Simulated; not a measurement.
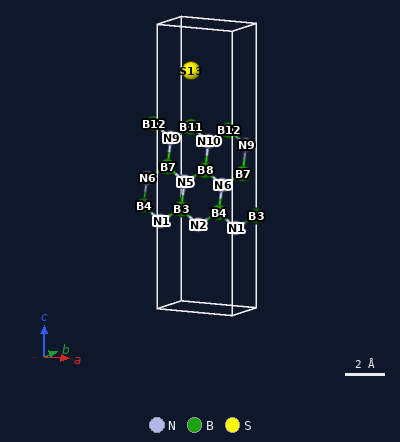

*The structure as given in the input (ball-and-stick view of the cell of the calculation, with the vacuum cut short, seen slightly off an axis; neighbours outside the cell are drawn fainter; atoms are numbered from 1 in the order of the input).*

Single-point calculation of B6SN6 (part 1 of 3)

System: B6SN6 (slab, 13 atoms in the cell).
Method: DFT PBEsol, scalar-relativistic, plane waves, PAW, PAW set soft_1, spin-polarised.

The structure derives from a Materials Project entry. Figures and captions count atoms from 1; the log counts them from 0 in places.

**The program's output**
```
Warning: [file] the record states the generating functional pbe (its physics header spells it `PBE`), which answers neither for hamiltonian.xc's functional nor for the pbesol family's — results may be inconsistent (PPs are generated against a specific XC)
Warning: [file] the record states the generating functional pbe (its physics header spells it `PBE`), which answers neither for hamiltonian.xc's functional nor for the pbesol family's — results may be inconsistent (PPs are generated against a specific XC)
Warning: [file] the record states the generating functional pbe (its physics header spells it `PBE`), which answers neither for hamiltonian.xc's functional nor for the pbesol family's — results may be inconsistent (PPs are generated against a specific XC)
Engine: dft, x86_64-unknown-linux-gnu
Pseudopotentials: kind: paw
Pseudopotential: N, paw, valence charge 5, recommended cutoff 420 eV (normal), [file]
Pseudopotential: B, paw, valence charge 3, recommended cutoff 420 eV (normal), [file]
Pseudopotential: S, paw, valence charge 6, recommended cutoff 420 eV (normal), [file]
Functional definition: PBEsol
  exchange = pbesol_x
  correlation = pbesol_c
Crystal: 13 atoms, lattice volume = 391.091 Å³
Basis set: ecut = 420 eV, 7675 PW (Γ), exchange–correlation on 72×54×300 points (8 copies of the dense FFT grid, shifted against one another)
Bands: 41, of which v1, the nominal top of the filled ones, is band 27 counted from 1 (26 counted from 0)
Symmetry: 1 space group operations
k-points: 26 of 48 (time reversal used)
Non-local potential: N, projectors of the file, l = 0: 2, l = 1: 2, l = 2: 1
Non-local potential: B, projectors of the file, l = 0: 2, l = 1: 2, l = 2: 1
Non-local potential: S, projectors of the file, l = 0: 2, l = 1: 2, l = 2: 1
PAW form: soft (Blöchl's): semilocal exchange-correlation on the pseudo side does not see the compensation charge
PAW frozen core: N, regenerated for the run's functional, and the local potential with it (the file was generated under x = pbe(κ = 0.804, μ = 0.2195149727645171), c = pbe(β = 0.06672455060314922))
PAW frozen core: B, regenerated for the run's functional, and the local potential with it (the file was generated under x = pbe(κ = 0.804, μ = 0.2195149727645171), c = pbe(β = 0.06672455060314922))
PAW frozen core: S, regenerated for the run's functional, and the local potential with it (the file was generated under x = pbe(κ = 0.804, μ = 0.2195149727645171), c = pbe(β = 0.06672455060314922))
PAW one-centre angular grid: N, 110 points (default); XC on 64 Gauss nodes
PAW one-centre angular grid: B, 110 points (default); XC on 64 Gauss nodes
PAW one-centre angular grid: S, 110 points (default); XC on 64 Gauss nodes
Starting moments: Σ|m| = 2 μB on 1 of 13 sites
Initial wavefunctions: pseudopotential atomic-orbital guess
Functional: x = pbesol(κ = 0.804, μ = 0.12345679012345678), c = pbesol(β = 0.046)
```

The PBEsol single point behind this (13 atoms in its input) needed 4.4 min of wall time on one thread of Intel Xeon Platinum 8375C (Ice Lake), with a peak memory of 0.96 GiB. The command was `dft run input.yaml --threads 1 --pin off --max-ram 3072MiB --backend cpu --events-out ev --progress --plain --runs-dir out`. The host was shared, so the time is rough. The program was a development build.
